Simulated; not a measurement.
# AlN (F-43m): V_Al-Bi_N, q = +1, part 2 of 2

Aim: the structure, spin and electronic states of V_Al-Bi_N in AlN (F-43m) with charge +1. The model is a cell of 54 host atoms with 1 site emptied and Bi put on another atom's site.

Plane-wave PAW DFT, r2SCAN; relaxation and single points of a defect supercell at fixed charge in a uniform background.

So far: The structure; Geometry, r2SCAN.

## 2. Geometry, r2SCAN (continued)

Level of this step: plane-wave PAW DFT, r2SCAN; relaxation of all atoms of a defect supercell at fixed charge in a uniform background; PAW set soft_1.

The steps of the relaxation (22 of 38):

```csv
step,energy less that of the first step (eV),largest force component (eV/Å)
1,0.0000,16.5082
3,-15.5321,5.3576
5,-19.2514,2.4452
6,-19.9272,1.3635
8,-20.2042,1.1850
10,-20.3014,0.3379
12,-20.3401,0.3466
13,-20.3498,0.1444
15,-20.3362,0.3547
17,-20.3557,0.0129
19,-20.3559,0.0127
20,-20.3583,0.1091
22,-20.3615,0.0943
24,-20.1856,0.8797
26,-20.3799,0.2868
27,-20.3286,0.9976
29,-20.4364,0.3822
31,-20.4794,0.2312
33,-20.5004,0.0874
34,-20.4295,0.4260
36,-20.5036,0.0268
38,-20.5039,0.0113
```

Relaxation steps 8, 15, 21, 24, 27, 32, 34, 37 were tried and not accepted.

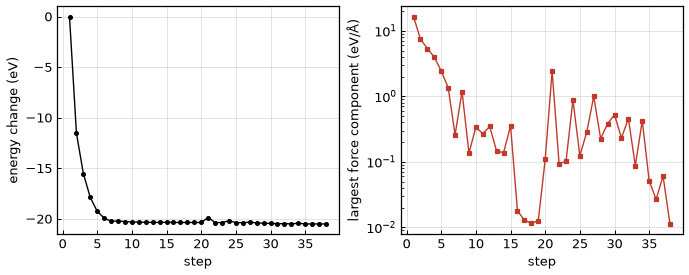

Energy and largest force along the relaxation.

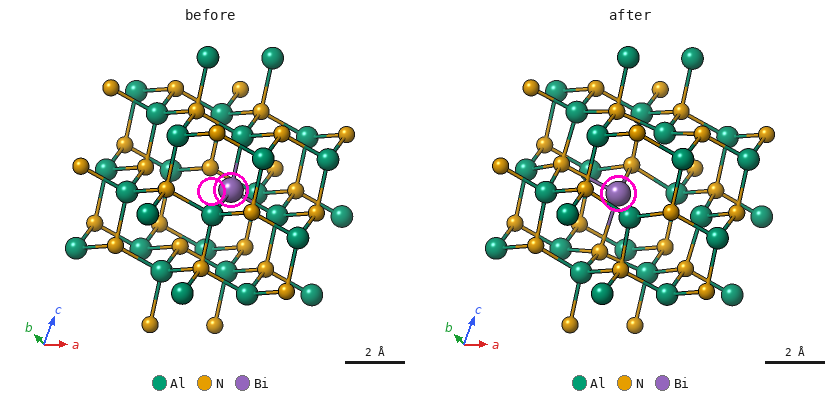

Before and after: the atoms that start within 5 Å of the centre. Bi30, which moves most, is ringed if it is among them. A ring with no atom in it marks the empty centre.

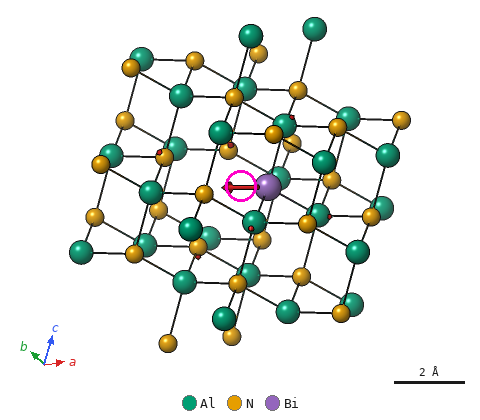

Displacements in the relaxation from the typed sites near the centre, scaled, the mean shift taken out; the longest in the cell stands for 1.48 Å. A ring marks the centre wherever it is empty.

The atoms that moved most (Å, from the sites as typed, ahead of the random displacement, the mean shift of all atoms taken out):

```csv
atom,dx,dy,dz,length
Bi30,0.819,-0.919,0.830,1.485
N35,0.114,0.120,0.111,0.199
N34,-0.145,-0.077,0.101,0.192
N18,0.095,-0.067,-0.138,0.180
Al29,-0.094,-0.109,-0.097,0.174
Al46,-0.082,0.137,0.038,0.164
Al25,0.035,0.133,-0.084,0.161
Al33,-0.054,-0.020,-0.023,0.062
```

The largest force component ends at 0.0113 eV/Å, within the tolerance of 0.02 eV/Å. The energy fell by 20.50 eV, counted from the randomly displaced start.

The atoms nearest to the centre after the run:

```csv
atom,distance (Å)
Bi30,0.541
N18,2.525
Al25,2.538
N34,2.539
Al29,2.541
Al46,2.542
N35,2.562
N45,3.220
N8,3.221
N26,3.248
N47,3.251
Al31,3.261
Al52,3.262
Al17,3.269
Al13,3.271
Al33,3.274
```

## 3. Single point on the relaxed structure

The relaxed structure is kept and the sampling changed to a 2×2×2 shifted mesh. This run also reports how far each state near the gap is spread, and the spin density at the nuclei.

The sampling is now a 2×2×2 shifted mesh.

qp1_M2.point/input.yaml

```yaml
crystal:
  checkpoint: "../qp1_M2.relax.run"
  host: checkpoint
total_charge: 1
basis:
  ecutwfc: 500
  xc_grid: 2
hamiltonian:
  xc: r2scan
  pseudopotentials: { kind: paw, paw: { folder: soft_1 } }
kpoints:
  mp_grid: { grid: [2, 2, 2], shift: [0.5, 0.5, 0.5] }
magnetization:
  spin_polarized: true
  initial_magnetization: 2
  spin_locking: { lock_magnetization: hard }
scf:
  occupations: { method: fermi_dirac, width: 0.01 }
  max_iter: 80
output:
  forces: true
  eigenvalues: true
  charged_corrections:
    epsilon: 4.64
    static_epsilon: 8.51
    defect_position: [0.375, 0.541667, 0.708333]
  eigenstates: { localisation: true }
  populations: true
  efg: {}
  band_densities: [{ bands: [v1, v1] }, { bands: [c1, c1] }]
  write_density: true
  write_potential: true
  volumetric_format: npy
checkpoint:
  read: "../qp1_M2.relax.run"
  write: "../qp1_M2.point.run"
  compress: false
  write_wavefunctions: false
  write_every: 100000
```

On the command line:

```sh
$ dft run input.yaml --threads 4 --pin off --max-ram 7536MiB --backend cpu --events-out ev --progress --plain --runs-dir out
```

Numbers of over 12 decimals in the logs are rounded to 6 here.

Output:

```text
[...]
crystal.checkpoint: the structure is that of <dir>, a `relax` run, at its step 38: its result, under r2scan at a charge of 1 e; 53 atoms read, 0 with a starting moment; crystal.structure_sha256 for this input is
Bi: output.efg is read without spin–orbit coupling, which moves field gradients at and beside such atoms by some per cent and up to a factor of two; PAW files take it under magnetization.noncollinear and magnetization.spin_orbit
[...]
Crystal: 53 atoms, lattice volume = 563.102 Å³
Basis set: ecut = 500 eV, 14331 PW (Γ), exchange–correlation on 144×144×144 points (8 copies of the dense FFT grid, shifted against one another)
Bands: 165, of which v1, the nominal top of the filled ones, is band 111 counted from 1 (110 counted from 0)
Symmetry: 1 space group operations
[...]
k-points: 4 of 8 (time reversal used)
[...]
Stability of the state it starts from, as read at its close in the collinear treatment: not read, because the mixer in use, unlike msr1, does not test its closes by its own steps (another_mixer); its run was given moments
Starting moments: Σ|m| = 2 μB on 53 of 53 sites; this step starts from the density that it was given
[...]
SCF iter  10: F=-36554.342005 eV  HF=-36554.342005 eV  |F-HF|=6.05e-9  |Δ(HF+E_count)|=   4.15e-8  Δρ=1.28e-6 (↑1.28e-6 ↓1.23e-6)  dr2=3.59e-8  dr2_τ=2.17e-10  dr2_m=3.52e-10  M=2.000 μB ∫|m|=2.168 μB  ethr=4.50e-11  ⟨swp⟩=16.5  Hψ=8610  notcnv=0
SCF 1 converged in 10 iterations: F = -36554.342005 eV  dr2 = 3.59e-8
[...]
this state was not tested for a lower state beside it, because the mixer in use, unlike msr1, does not test its closes by its own steps (another_mixer; see scf.mixing.algorithm and scf.lower_state_search)
SCF converged after 10 iterations
Magnetization: 2.0000 μB (112.0000 up, 110.0000 down)
Absolute magnetization: 2.1773 μB (∫|ρ↑−ρ↓|, with the PAW one-centre terms)
[...]
Per-site moments (μB) at R_I (Å): [(8.252950036649339e-5, 0.780083), (0.00111195, 0.776435), (0.000253811, 0.779134), [... 50 left out ...]
Free energy (F): -36554.342005 eV
[...]
Internal energy: -36554.342005 eV  (E = F + TS)
E sigma→0 (E₀):  -36554.342005 eV
Fermi energy:    9.994457 (↑ 10.111422, ↓ 8.578911) eV
[...]
--- Forces (eV/Å), atoms counted from 1 ---
  atom   1  Al     0.04048949     0.03389681     0.04596609
  atom   2  N     -0.03911365    -0.04481566    -0.04354783
  [... 5 atoms left out ...]
  atom   8  N     -0.05173427    -0.00394733    -0.02561223
  [... 9 atoms left out ...]
  atom  18  N     -0.11308903    -0.04018816     0.18308806
  [... 6 atoms left out ...]
  atom  25  Al     0.00819943     0.03239151    -0.02290547
  atom  26  N     -0.05043025    -0.06666664     0.00568482
  [... 2 atoms left out ...]
  atom  29  Al     0.04236755    -0.01704428     0.02978133
  atom  30  Bi    -0.02927761     0.05647408     0.00083934
  [... 3 atoms left out ...]
  atom  34  N      0.19468974    -0.01207352    -0.13851585
  atom  35  N     -0.07209006    -0.11359808    -0.07616882
  [... 9 atoms left out ...]
  atom  45  N     -0.04032132    -0.00493241    -0.03779560
  atom  46  Al    -0.00659280     0.02533313     0.01445922
  [... 7 atoms left out ...]
  max |Σ_I F_I| component: 3.61e-2 eV/Å
--- PAW observables at the nuclei: V_zz in 10²¹ V/m², potentials from the cell's mean, atoms counted from 1 ---
  [... 14 lines on atoms farther from the defect left out ...]
  atom   8  N  V_zz =    +1.283992   η = 0.2771   by run symmetry: allowed
            electrostatic potential = -516.758912 V   contact ρ = 1411.259192 e/Å³   contact ρ_s (e/Å³): all electrons +0.057009, valence +0.059923
  [... 18 lines on atoms farther from the defect left out ...]
  atom  18  N  V_zz =    +4.107373   η = 0.0183   by run symmetry: allowed
[...]
atom  25  Al V_zz =    +5.495858   η = 0.2505   by run symmetry: allowed
[...]
atom  26  N  V_zz =    -0.388318   η = 0.6732   by run symmetry: allowed
[...]
atom  29  Al V_zz =    +4.169964   η = 0.1104   by run symmetry: allowed
[...]
atom  30  Bi V_zz =   +42.717836   η = 0.7769   by run symmetry: allowed
[...]
atom  34  N  V_zz =    +4.091414   η = 0.0178   by run symmetry: allowed
[...]
atom  35  N  V_zz =    +2.381815   η = 0.1245   by run symmetry: allowed
[...]
atom  45  N  V_zz =    +1.280786   η = 0.2961   by run symmetry: allowed
[...]
atom  46  Al V_zz =    +5.516347   η = 0.2468   by run symmetry: allowed
[...]
--- Charged-cell corrections in eV (Makov–Payne, q = +1.000 e, ε = 4.640 of the electrons, 8.510 with the ions) ---
[...]
E_corr1          = +0.542727  (monopole, q²α_M/2εL)
  F Makov-Payne    = n/a  (the rows are of the electrons' constant alone; dft place-levels tells what screens the charge)
[...]
--- Band table (eV; the first three rows and the last of 8) ---
[...]
[... further k-points left out ...]
--- Löwdin populations: 53 sites ---
  site symbol       q [e]    m [muB]
     0     Al      1.8755     0.0004
     1      N      6.0414     0.0017
  [... 5 atoms left out ...]
     7      N      6.0218     0.0040
  [... 9 atoms left out ...]
    17      N      5.9730     0.1301
  [... 6 atoms left out ...]
    24     Al      2.0538     0.2034
    25      N      6.0353     0.0325
  [... 2 atoms left out ...]
    28     Al      2.1221     0.2908
    29     Bi     13.9380     0.3090
  [... 3 atoms left out ...]
    33      N      5.9729     0.1372
    34      N      6.0033     0.2619
  [... 9 atoms left out ...]
    44      N      6.0217     0.0040
    45     Al      2.0539     0.2031
  [... 7 atoms left out ...]
  spilling = 0.007891 (of n_electrons = 222.000000)
--- Band densities, each state counted as filled ---
  window                                       electrons  max residual (eV)  cut levels
  bands: [v1, v1]                    1.000000 + 1.000000             2.2e-4           0
  bands: [c1, c1]                    1.000000 + 1.000000             1.9e-4           0
```

It took 1.9 min on 4 threads of Arm Neoverse V1, shared host; peak memory 3 GiB; 7.3 min of CPU time.

Under r2SCAN at a 2×2×2 shifted mesh the largest force component on this structure is 0.19 eV/Å, so it isn't at rest in these settings.

From eigenstates.tsv, first k-point; energies on the run's zero. The participation number counts the atoms that a state is spread over, of 53; bands count from 0.

```csv
spin,band,energy (eV),occupation,participation,largest share on,share
down,104,6.723,1.00,25.4,N37,0.08
down,105,6.740,1.00,30.3,N35,0.06
down,106,6.778,1.00,23.2,N49,0.08
down,107,6.802,1.00,12.2,N35,0.22
down,108,6.976,1.00,26.3,N43,0.06
down,109,7.000,1.00,24.7,N35,0.07
down,110,10.684,0.00,12.5,Bi30,0.17
down,111,10.958,0.00,11.7,Bi30,0.21
down,112,11.237,0.00,9.7,Bi30,0.24
down,113,12.159,0.00,43.9,Al46,0.04
down,114,12.250,0.00,43.2,Al25,0.05
up,106,6.714,1.00,30.2,N37,0.05
up,107,6.723,1.00,27.1,N35,0.07
up,108,6.952,1.00,25.0,N43,0.07
up,109,6.965,1.00,24.6,N53,0.07
up,110,9.531,1.00,11.7,Bi30,0.15
up,111,9.827,1.00,11.2,Bi30,0.20
up,112,10.813,0.00,9.7,Bi30,0.23
up,113,11.944,0.00,34.3,Al25,0.08
up,114,12.137,0.00,42.0,Al46,0.05
up,115,12.149,0.00,46.0,Bi30,0.04
up,116,12.467,0.00,29.3,Bi30,0.11
```

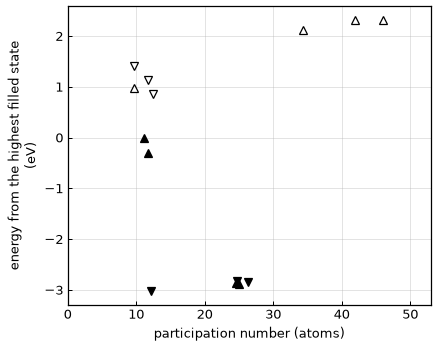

States next to the filling edge at the first k-point: energy against spread. Filled marks are occupied, open marks empty; triangles up and down are the spins.

Under r2SCAN at the first k-point of a 2×2×2 shifted mesh, the highest filled state is spin up, spread over 11 of 53 atoms, and the lowest empty one, 0.86 eV above it, is spin down, spread over 12 of 53 atoms.

Valence electrons by atom (Löwdin), nearest atoms first, with the excess over far atoms of the same element, which can also hold differences between inequivalent host sites (the log counts sites from 0):

```csv
atom,distance from the centre (Å),electrons,excess
Bi30,0.54,13.938,-
N18,2.53,5.973,-0.069
Al25,2.54,2.054,0.179
N34,2.54,5.973,-0.069
Al29,2.54,2.122,0.247
Al46,2.54,2.054,0.179
N35,2.56,6.003,-0.039
N45,3.22,6.022,-0.020
```

The largest moments in the atoms' spheres: N35 0.19, N34 0.11, Bi30 0.10, N18 0.10, N12 0.04, N28 0.04 μB.

Contact couplings A = (2/3) μ0 ge μB gN μN ρs / (2S h), for each element's most abundant magnetic isotope:

```csv
atom,isotope,distance from the centre (Å),contact spin density (e/Å³),A (MHz)
Bi30,209Bi,0.54,117,6356.0
Al29,27Al,2.54,1.35,116.2
Al25,27Al,2.54,0.817,70.5
Al46,27Al,2.54,0.814,70.3
N35,14N,2.56,1.26,30.1
N34,14N,2.54,0.673,16.1
N18,14N,2.53,0.666,16.0
Al11,27Al,4.97,0.144,12.4
Al27,27Al,4.97,0.138,11.9
N12,14N,3.29,0.411,9.8
```

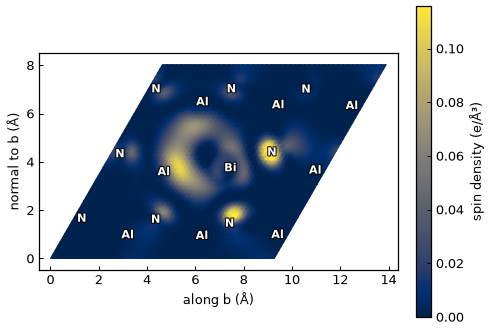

Spin density in the bc plane at fractional x = 0.375, through the centre, with atoms of Al and N and Bi within 0.45 Å of it.

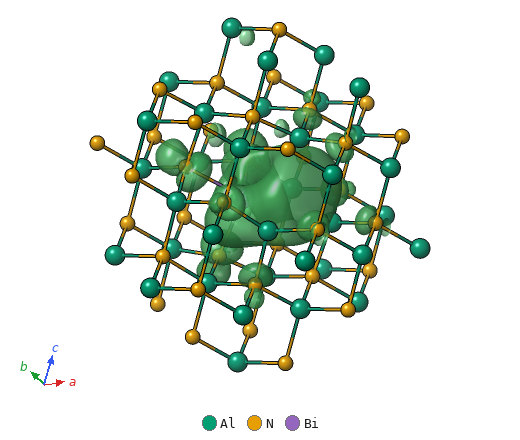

Surface of spin density = 0.018 e/Å³, which holds about 70 % of the integral of its size. Atoms within 5.5 Å of the centre are drawn.

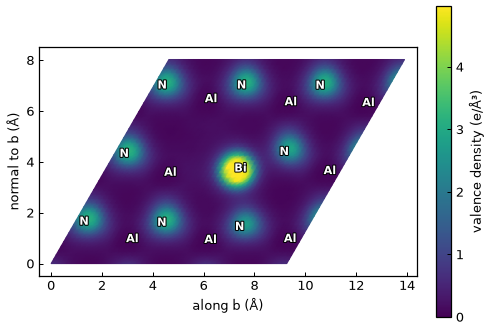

Valence density in the bc plane at fractional x = 0.375, through the centre, with atoms of Al and N and Bi within 0.45 Å of it. It is the smooth field of the valence electrons, not physical close to the nuclei.

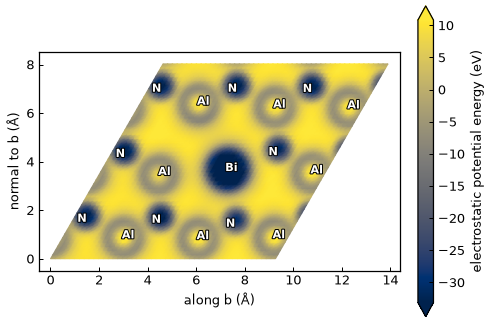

Electrostatic potential energy in the bc plane at fractional x = 0.375, through the centre, with atoms of Al and N and Bi within 0.45 Å of it. With pseudopotentials it is smooth inside the atoms' cores, unlike the true potential.

From the caveats of place-levels on the r2SCAN run of this state at a 2×2×2 shifted mesh, each cut to its opening words:

- charge +1 (2 μB): it parts from the run at its places by a charge that spreads by about 1.9 Å along one vector (1.3 Å or more is wide), by its potential at epsilon 4.64, taken [...]
- charge +1 (2 μB): its displacements don't fall off away from the defect: farther atoms stand 0.014 Å off the host's places
- charge +1 (2 μB): flagged: stability check not made

## 4. Summary of results

```yaml
charge: +1
total_moment: 2.00 μB, locked in the input
energy_gained_in_the_first_finished_relaxation_of_this_state_as_set_up: 20.50 eV, from the randomly displaced start
largest_displacement_from_the_ideal_sites: 1.48 Å
atoms_nearest_to_the_centre: Bi 0.54, N 2.53, Al 2.54, N 2.54, Al 2.54, Al 2.54, N 2.56 Å
correction_by_place_levels_image_charge_and_alignment_r2scan: 0.66 eV
highest_filled_state_at_the_first_k_point: spin up, spread over 11 of 53 atoms
lowest_empty_state_at_the_first_k_point: 0.86 eV above it, spin down, spread over 12 of 53 atoms
```

What this shows: At charge +1 the cell relaxes by 20.50 eV from its start (a figure that depends in part on that start) in its first finished relaxation; after the last one (r2SCAN) atoms stand up to 1.48 Å from the ideal sites; at the first k-point the highest filled state is spread over 11 of 53 atoms and the lowest empty one lies 0.86 eV above it. place-levels (r2SCAN) holds charge +1 at 2 μB (lowest) and 0 μB (0.25 eV over the lowest), and puts (+1/0) at 3.00 eV above the valence top, with a gap of 3.92 eV. The energy fell by 20.504 eV from the randomly displaced start; against the sites as typed, Bi30 ends farthest off, by 1.48 Å, once the mean shift is taken out. Against a neutral run at the same places, place-levels reads the difference in charge as wide (1.91 Å where it is widest against the cell, wide from 1.31 Å); the carrier so read can be that of either run. Keep in mind: r2SCAN makes the gap too small and tends to spread out bound carriers; spin–orbit coupling, which can matter with heavy atoms, is left out; force components of up to 0.19 eV/Å remain in a run at the final settings.

[Logs are printed without paths, hosts, clocks, repeated set-up lines and the standing remarks that a program may print on its own settings, such as how far it seeks lower states.]

[Hosts, paths, dates, database ids (printed as entryN), source tags and the programs' standing remarks are cut or masked in the printed files.]

[A defect's name tells the site on which it was built; relaxed atoms can leave that site.]

[For some hosts the program warned that the k-mesh of the response run may be too coarse for force constants and the static dielectric constant; such warnings are not shown here.]
